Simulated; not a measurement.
# Formation energy of V_C(2) in SiC

A C vacancy (V_C(2)) in SiC (P6₃mc), in a supercell of 108 atoms, by r²SCAN. The number in brackets tells inequivalent sites apart, in the order of the run's input. Formation energies are given with chemical potentials of the pure elements. For C this is the C-rich limit, where the defect costs the most; under Si-rich conditions every energy is 0.71 eV lower. The solid line is the lowest formation energy, dotted lines continue each charge state, and the slope is the charge.

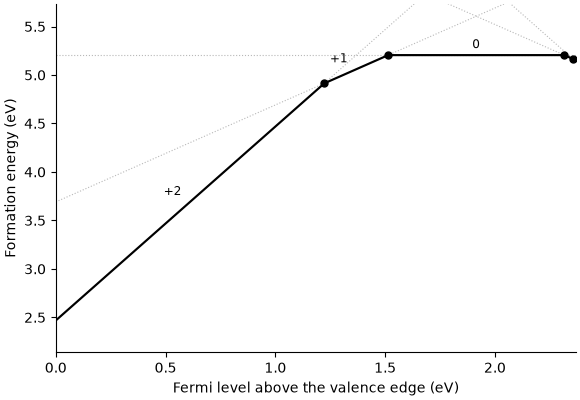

From the valence edge to the conduction edge the lowest charge state goes +2 → +1 → 0 → −1 → −2. The transition levels are ε(+2/+1) = 1.22 eV, ε(+1/0) = 1.51 eV, ε(0/−1) = 2.32 eV and ε(−1/−2) = 2.36 eV above the valence edge. ε(0/−1) and ε(−1/−2) lie so close to a band edge that a cell of 108 atoms can't tell them from shallow levels. The range of −1 is narrower than the shift that the finite-size corrections give these levels, so it is uncertain.

```
charge state  formation energy at the valence edge (eV)  at the conduction edge (eV)
          +2                                       2.47                         7.20
          +1                                       3.69                         6.06
           0                                       5.20                         5.20
          −1                                       7.52                         5.15
          −2                                       9.88                         5.14
```

Charge states from +2 to −2 were run. Charged states carry corrections for the periodic images and the potential's zero, of up to 0.78 eV. The gap is 2.37 eV in r²SCAN, as a rule still less than the measured one.

Values given without a source come from calculations.

Measured cost of this study's runs, whether or not they are used above, all on 8 threads of Arm Neoverse N1, shared host:

| run | level | formula | atoms | charge | k-mesh | cutoff | runs | wall time |
| --- | --- | --- | --- | --- | --- | --- | --- | --- |
| relaxation of atoms | r2SCAN | Si54C53 | 107 | -2 to +2 | 1×1×1 | 500 eV | 3 | 3.7 to 5.5 min each |
| relaxation of atoms | r2SCAN, spin-polarised | Si54C53 | 107 | -2 to +2 | 1×1×1 | 500 eV | 5 | 8 to 26 min each |
| relaxation of atoms and bands | r2SCAN | SiC | 12 | 0 | 3×3×1 | 500 eV | 1 | 60 s |
| SCF, from a saved state | r2SCAN | Si54C53 | 107 | -2 to +2 | 2×2×2 | 500 eV | 9 | 2.4 to 3.5 min each |
| SCF and fields at the nuclei, from a saved state | r2SCAN, spin-polarised | Si54C53 | 107 | -2 to +2 | 2×2×2 | 500 eV | 5 | 7.6 to 11 min each |
| SCF and bands | r2SCAN | SiC | 12 | 0 | 6×6×2 | 500 eV | 1 | 60 s |
| place-levels (post-processing) | r2SCAN | Si54C53 | 107 | 0 | – | – | 1 | 1.9 s |

Each time is that of one step. Some steps read the files of earlier runs, which need not all be listed here.
